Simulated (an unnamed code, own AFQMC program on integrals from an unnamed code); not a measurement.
# The carbon atom (triplet): AFQMC on the coupled-cluster ladder, aug-cc-pVTZ, part 2 of 2

unnamed code, Gaussian basis, and an in-house AFQMC program on its integrals; all values are calculated; aug-cc-pVTZ, frozen cores. Earlier steps stand in the parts before.

### 11 Full CI (quintet)

File in.yaml:

```yaml
crystal:
  periodic: [false, false, false]
  atoms:
    - {symbol: C, position_ang: [0.000000, 0.000000, 0.000000]}
basis:
  gaussian: {orbitals: aug-cc-pVTZ}
magnetization: {spin_polarized: false, initial_magnetization: 4}
correlation: {method: fci, electrons: outside_noble_gas}
```

On the command line:

```
> dft run in.yaml --threads 1 --pin off --events-out ev --progress --plain --max-ram 15360MiB --backend cuda --devices 0, --max-vram 18GiB
```

Log:

```text
Functional definition: HF
  name "HF"
  cite "Fock, Z. Phys. 61, 126 (1930) doi:10.1007/BF01340294"
  parent pbe
  exchange = exact_x
  correlation = 0
445 factors; integrals over basis functions are off by at most 3.2e-8 eV
mean field evaluation 1: about -1020.6921 eV, gradient 1.4e1 eV
mean field evaluation 2: about -1020.6921 eV, gradient 1.4e1 eV
mean field evaluation 4: about -1023.0298 eV, gradient 1.2e0 eV
mean field evaluation 8: about -1023.0602 eV, gradient 2.6e-5 eV
mean field -1023.06015896 eV, -37.5967673867 hartree, gradient 1.1e-6 eV, S^2 6.000000; 0 other end points of the search recorded, 0 dependent functions left out
mean field evaluation 16: about -1023.0609 eV, gradient 1.0e-1 eV
1 core orbitals not correlated: weight in the atoms' cores, before any rotation towards them, 1.000 or more for the frozen orbitals, at most 0.000 for the correlated occupied ones
reference -1023.06015896 eV, -37.5967673867 hartree; 4, 0 occupied and 41, 45 virtual orbitals, 445 factors
state -1023.99613328 eV, -37.6311638086 hartree
Total energy: -1023.99613328 eV, -37.6311638086 hartree
```

It took 21 s on 1 × NVIDIA H100 80GB HBM3 with 1 thread of AMD EPYC 7R13 (Zen 3), shared host.

From the report: 18,890 determinants, symmetry Au.

### 12 CCSDT(Q) on UHF

File in.yaml:

```yaml
crystal:
  periodic: [false, false, false]
  atoms:
    - {symbol: C, position_ang: [0.000000, 0.000000, 0.000000]}
basis:
  gaussian: {orbitals: aug-cc-pVTZ}
magnetization: {spin_polarized: true, initial_magnetization: 2}
correlation: {method: ccsdt_q, electrons: outside_noble_gas}
```

The command is unchanged.

Log (excerpt; [...] marks lines left out):

```text
Functional definition: HF
  name "HF"
  cite "Fock, Z. Phys. 61, 126 (1930) doi:10.1007/BF01340294"
  parent pbe
[...]
445 factors; integrals over basis functions are off by at most 3.2e-8 eV
[...]
mean field -1025.64643590 eV, -37.6918113113 hartree, gradient 2.4e-6 eV, S^2 2.010235; 4 other end points of the search recorded, 0 dependent functions left out
1 core orbitals not correlated: weight in the atoms' cores, before any rotation towards them, 1.000 or more for the frozen orbitals, at most 0.000 for the correlated occupied ones
reference -1025.64643590 eV, -37.6918113113 hartree; 3, 1 occupied and 42, 44 virtual orbitals, 445 factors
second order -1.84355384 eV of doubles, -0.00000000 eV of singles
cycle   1  -2.20321954 eV  change   -3.6e-1 eV  update   4.9e-2
[...]
cycle  12  -2.46306377 eV  change    6.5e-8 eV  update   4.3e-7
perturbative correction -0.00102077 eV, -0.0000375124 hartree
Total energy: -1028.11052044 eV, -37.7823647479 hartree
```

Wall time 4.7 s (1 × NVIDIA H100 80GB HBM3 with 1 thread of AMD EPYC 7R13 (Zen 3), shared host).

From the report: ⟨S²⟩ of the determinant 2.010 (pure triplet: 2.00); correlation -2.4641 eV; T1 0.010; largest double amplitude 0.07.

### 13 Phaseless AFQMC, CISD trial on UHF

It reads the integrals that the CCSD(T) run on this determinant wrote.

On the command line:

```
> afqmc ham --method phaseless --trial cisd --walkers 4000 --populations 20 --least-time 60 --time-step 0.005 --steps-per-block 50 --equilibration-blocks 28 --max-blocks 4000 --target-error 7e-05 --factor-cut 1e-05 --start spin_pure --seed 2468 --release-times 0.24,0.5,1,1.5 --release-step 0.02 --release-every 3 --taylor-order 6
```

Log:

```text
orbitals 45  electrons 3 1  factors 273 of 273
reference energy -37.69181131 Eh
CCSD correlation -0.08784148 Eh in 10 cycles, weight of the determinant in the CISD state 0.9489
energy of the start -37.779615 Eh
 block  time / (1/Eh)  mean weight  energy / Eh
     1     0.250  1.0001  -37.779951
     2     0.500  0.9999  -37.780511
     3     0.750  0.9999  -37.780926
     4     1.000  0.9996  -37.781308
     5     1.250  1.0000  -37.781508
     6     1.500  0.9999  -37.781782
     7     1.750  1.0001  -37.781757
     8     2.000  0.9998  -37.781809
     9     2.250  0.9999  -37.781829
    10     2.500  1.0000  -37.782042
    11     2.750  1.0001  -37.782193
    12     3.000  0.9998  -37.782125
    13     3.250  1.0001  -37.782151
    14     3.500  1.0000  -37.782046
    15     3.750  1.0000  -37.781977
    16     4.000  0.9998  -37.781953
    17     4.250  1.0001  -37.782036
    18     4.500  1.0001  -37.781945
    19     4.750  0.9999  -37.781920
    20     5.000  1.0002  -37.782037
    21     5.250  0.9998  -37.782218
    22     5.500  0.9998  -37.782205
    23     5.750  1.0000  -37.782086
    24     6.000  1.0002  -37.782297
    25     6.250  1.0001  -37.782219
    26     6.500  0.9998  -37.782017
    27     6.750  0.9996  -37.782127
    28     7.000  1.0000  -37.782112
    29     7.250  1.0001  -37.782308
    30     7.500  1.0002  -37.782192
    31     7.750  0.9997  -37.782133
    32     8.000  1.0000  -37.782081
    33     8.250  1.0000  -37.782165
    34     8.500  0.9998  -37.782046
    35     8.750  1.0002  -37.781963
    36     9.000  1.0000  -37.781942
    37     9.250  1.0001  -37.782211
    38     9.500  1.0002  -37.782119
    39     9.750  0.9994  -37.781982
    40    10.000  1.0000  -37.782291
    41    10.250  1.0000  -37.782325
    42    10.500  0.9998  -37.782186
    43    10.750  0.9997  -37.782462
    44    11.000  1.0001  -37.782564
    45    11.250  1.0000  -37.782181
    46    11.500  0.9999  -37.782183
    47    11.750  0.9999  -37.782140
    48    12.000  0.9999  -37.782146
    49    12.250  0.9998  -37.782107
    50    12.500  1.0000  -37.782313
    51    12.750  1.0000  -37.782331
    52    13.000  1.0001  -37.782139
    53    13.250  1.0003  -37.782222
    54    13.500  0.9999  -37.782282
    55    13.750  0.9999  -37.782156
    56    14.000  1.0001  -37.782106
    57    14.250  0.9999  -37.782147
    58    14.500  1.0002  -37.782064
    59    14.750  1.0001  -37.782107
    60    15.000  0.9997  -37.782027
    61    15.250  1.0000  -37.782125
    62    15.500  0.9999  -37.782254
    63    15.750  0.9999  -37.782238
    64    16.000  0.9999  -37.782059
    65    16.250  1.0001  -37.782223
    66    16.500  1.0002  -37.782005
    67    16.750  1.0000  -37.782061
    68    17.000  1.0003  -37.781939
    69    17.250  1.0004  -37.781974
    70    17.500  1.0001  -37.782161
    71    17.750  0.9999  -37.782046
    72    18.000  1.0002  -37.781997
    73    18.250  1.0000  -37.782102
    74    18.500  1.0000  -37.782186
    75    18.750  1.0001  -37.781987
    76    19.000  1.0001  -37.781985
    77    19.250  1.0000  -37.782037
    78    19.500  0.9997  -37.781859
error from the spread of 20 populations
released: time / (1/Eh)  energy / Eh  error  mean overlap
  0.24  -37.782177  0.000030  0.9999
  0.50  -37.782236  0.000031  0.9988
  1.00  -37.782281  0.000024  0.9993
  1.50  -37.782335  0.000022  0.9994
energy -37.782137 +/- 0.000027 Eh
```

Hardware: 1 × NVIDIA H100 80GB HBM3 with 2 threads of AMD EPYC 7R13 (Zen 3), shared host.

Energy -1028.1043 ± 0.0007 eV. Caveats: constraint bias not in the error.

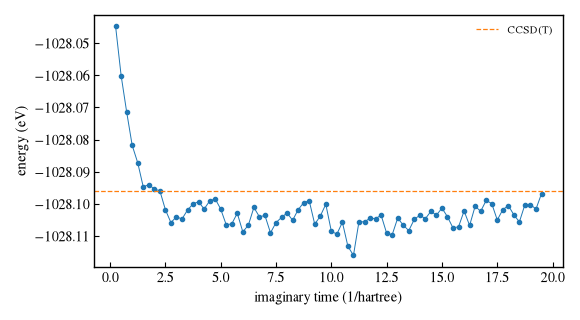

Block energies along the walk.

### 14 Phaseless AFQMC, single-determinant trial on UHF

It reads the integrals that the CCSD(T) run on this determinant wrote.

On the command line:

```
> afqmc ham --method phaseless --trial hf --walkers 4000 --populations 20 --least-time 40 --time-step 0.005 --steps-per-block 20 --equilibration-blocks 112 --max-blocks 4000 --target-error 0.00036 --factor-cut 1e-05 --start spin_pure --seed 5896 --taylor-order 6
```

Log:

```text
orbitals 45  electrons 3 1  factors 273 of 273
reference energy -37.69181131 Eh
CCSD correlation -0.08784148 Eh in 10 cycles, weight of the determinant in the CISD state 0.9489
energy of the start -37.691940 Eh
 block  time / (1/Eh)  mean weight  energy / Eh
     1     0.100  1.0002  -37.711245
     2     0.200  1.0006  -37.725173
     3     0.300  1.0003  -37.735588
     4     0.400  1.0007  -37.742470
     5     0.500  1.0002  -37.749267
     6     0.600  1.0004  -37.754146
     7     0.700  1.0002  -37.757665
     8     0.800  1.0002  -37.761095
     9     0.900  1.0001  -37.763299
    10     1.000  0.9999  -37.765502
    13     1.300  1.0000  -37.769886
    17     1.700  0.9999  -37.773432
    21     2.100  0.9999  -37.779491
    25     2.500  0.9999  -37.780027
    29     2.900  0.9999  -37.782204
    33     3.300  0.9997  -37.780543
    37     3.700  0.9999  -37.780482
    41     4.100  0.9999  -37.780220
    45     4.500  1.0002  -37.781490
    49     4.900  0.9998  -37.781444
    53     5.300  1.0000  -37.783580
    57     5.700  0.9997  -37.780835
    61     6.100  1.0001  -37.779611
    65     6.500  0.9998  -37.778046
    69     6.900  1.0001  -37.776049
    73     7.300  1.0004  -37.777238
    77     7.700  0.9997  -37.778887
    81     8.100  1.0003  -37.781558
    85     8.500  1.0002  -37.780501
    89     8.900  0.9997  -37.778073
    93     9.300  0.9998  -37.778667
    97     9.700  1.0000  -37.780471
   101    10.100  0.9999  -37.779526
   105    10.500  0.9997  -37.777901
   109    10.900  1.0000  -37.778224
   113    11.300  1.0001  -37.777712
   117    11.700  0.9998  -37.775976
   121    12.100  1.0000  -37.776984
   125    12.500  0.9999  -37.778158
   129    12.900  0.9999  -37.777991
   133    13.300  1.0000  -37.775730
   137    13.700  0.9997  -37.776574
   141    14.100  0.9997  -37.777456
   145    14.500  1.0003  -37.777259
   149    14.900  0.9995  -37.778447
   153    15.300  1.0000  -37.776654
   157    15.700  0.9996  -37.776404
   161    16.100  0.9996  -37.778579
   165    16.500  1.0000  -37.776238
   169    16.900  1.0000  -37.777969
   173    17.300  1.0001  -37.776530
   177    17.700  0.9999  -37.777851
   181    18.100  0.9999  -37.776119
   185    18.500  1.0001  -37.778233
   189    18.900  1.0003  -37.778427
error from the spread of 20 populations
energy -37.777243 +/- 0.000352 Eh
```

Energy -1027.9711 ± 0.0096 eV. Caveats: constraint bias not in the error.

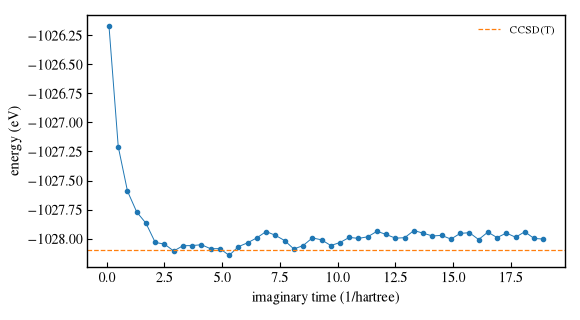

Block energies along the walk.

### 15 Free-projection AFQMC, CISD trial on UHF

It reads the integrals that the CCSD(T) run on this determinant wrote.

On the command line:

```
> afqmc ham --method free --trial cisd --walkers 4000 --time-step 0.03 --max-blocks 4000 --target-error 0.00014 --factor-cut 1e-05 --seed 5184 --times 0,0.3,0.6,1.2,1.8,2.4,3.6,4.8,6 --taylor-order 8
```

Log:

```text
orbitals 45  electrons 3 1  factors 273 of 273
reference energy -37.69181131 Eh
CCSD correlation -0.08784148 Eh in 10 cycles, weight of the determinant in the CISD state 0.9489
repeat  energy at the last time / Eh  error
    10  -37.782400  0.000034
    20  -37.782381  0.000024
    30  -37.782364  0.000019
time / (1/Eh)  energy / Eh  error  mean overlap
  0.00  -37.779656  0.000001  1.0540
  0.30  -37.781465  0.000005  1.0527
  0.60  -37.781963  0.000009  1.0516
  1.20  -37.782268  0.000010  1.0489
  1.80  -37.782324  0.000013  1.0490
  2.40  -37.782359  0.000014  1.0480
  3.60  -37.782358  0.000014  1.0491
  4.80  -37.782366  0.000017  1.0492
  6.00  -37.782364  0.000019  1.0467
energy -37.782364 +/- 0.000019 Eh
```

Hardware: 1 × NVIDIA H100 80GB HBM3 with 2 threads of AMD EPYC 7R13 (Zen 3), shared host.

Energy -1028.1105 ± 0.0005 eV. Caveats: remainder of the start not in the error.

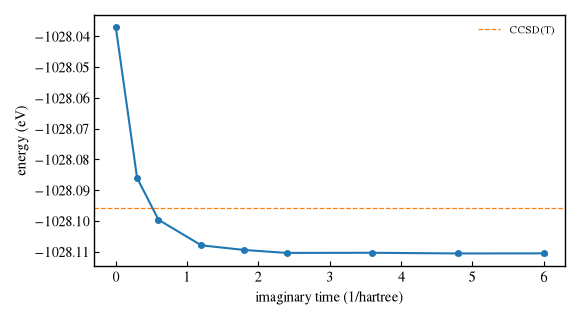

Energy against projection time, with error bars.

### 16 AFQMC on the ladder

The full CI on restricted orbitals is not used as the yardstick for these unrestricted rows.

On the UHF determinant, counted from CCSDT(Q) (a yardstick, not exact):

| level | energy (eV) | from CCSDT(Q) (kJ/mol) | statistical error (kJ/mol) |
| --- | --- | --- | --- |
| HF | -1025.6464 | +237.7 |  |
| MP2 | -1027.4900 | +59.9 |  |
| CCSD | -1028.0367 | +7.1 |  |
| CCSD(T) | -1028.0958 | +1.4 |  |
| CCSDT(Q) | -1028.1105 | 0.0 |  |
| Phaseless AFQMC, CISD trial, step 0.005, 4000 walkers | -1028.1043 | +0.6 | 0.1 |
| Phaseless AFQMC, single-determinant trial, step 0.005, 4000 walkers | -1027.9711 | +13.4 | 0.9 |
| Free-projection AFQMC, CISD trial, step 0.03, 4000 walkers | -1028.1105 | 0.0 | 0.0 |

The functionals' totals stand on their own zeros and serve differences with other points: PBE -1028.472 eV; r2SCAN -1029.473 eV; PBE0 -1028.723 eV; B3LYP -1030.198 eV; wB97M-V -1029.845 eV; B2PLYP -1029.324 eV.

### 17 What came out

The summary covers parts 1 to 2.

| quantity | value |
| --- | --- |
| CCSD(T) on UHF from CCSDT(Q) | +1.4 kJ/mol |
| Phaseless AFQMC, CISD trial on UHF from CCSDT(Q) | +0.6 ± 0.1 kJ/mol |
| Phaseless AFQMC, single-determinant trial on UHF from CCSDT(Q) | +13.4 ± 0.9 kJ/mol |
| Free-projection AFQMC, CISD trial on UHF from CCSDT(Q) | 0.0 ± 0.0 kJ/mol |

What this shows: On UHF the phaseless walk with the CISD trial lies +0.6 kJ/mol from CCSDT(Q), 9 times its error bar. A single-determinant trial moves the result by +12.9 kJ/mol. Free projection has no constraint; at the last time it gives 0.0 ± 0.0 kJ/mol, and from a start that isn't spin pure other spins can mix in. Error bars are statistical and leave out the constraint, the time step and what remains of the start.
